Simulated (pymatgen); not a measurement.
# Reading strain from powder lines: MgIn₂S₄

MgIn₂S₄, tetragonal, space group I4̄2d (No. 122), a = 8.942 Å and c = 8.640 Å (computed by DFT). Kinematic patterns for Cu Kα radiation (1.5418 Å), computed for this cell and for copies with all axes scaled by −1.0 % and +2.0 %.

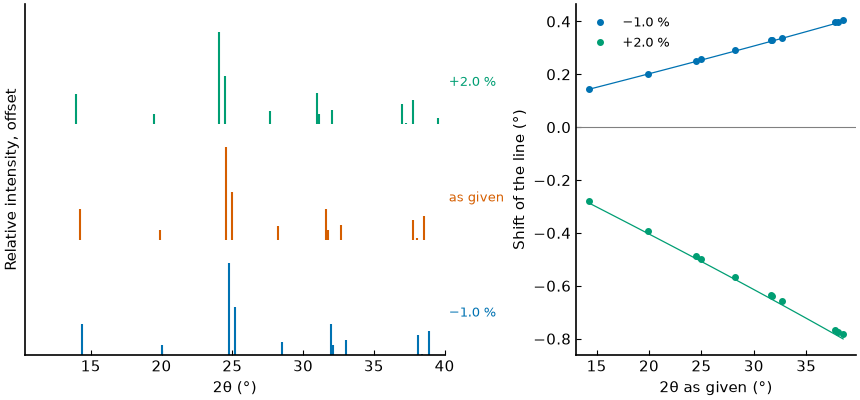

When every axis grows by 2.0 %, (101) at 14.26° moves by −0.28° and (213) at 38.52° by −0.78°. Differentiating Bragg's law gives Δ(2θ) = −2 tan θ · Δd/d (the curves on the right), so the same strain shifts lines at high angles most. That's why lattice constants are best taken from them. The structure is taken as given: this run doesn't tell whether it is the form that the compound takes at room conditions.

What the underlying runs cost (pymatgen, X-ray powder pattern, MgIn2S4): 3 runs, 2.2 to 2.4 s each, on 1 thread of Arm Neoverse N1, shared host.
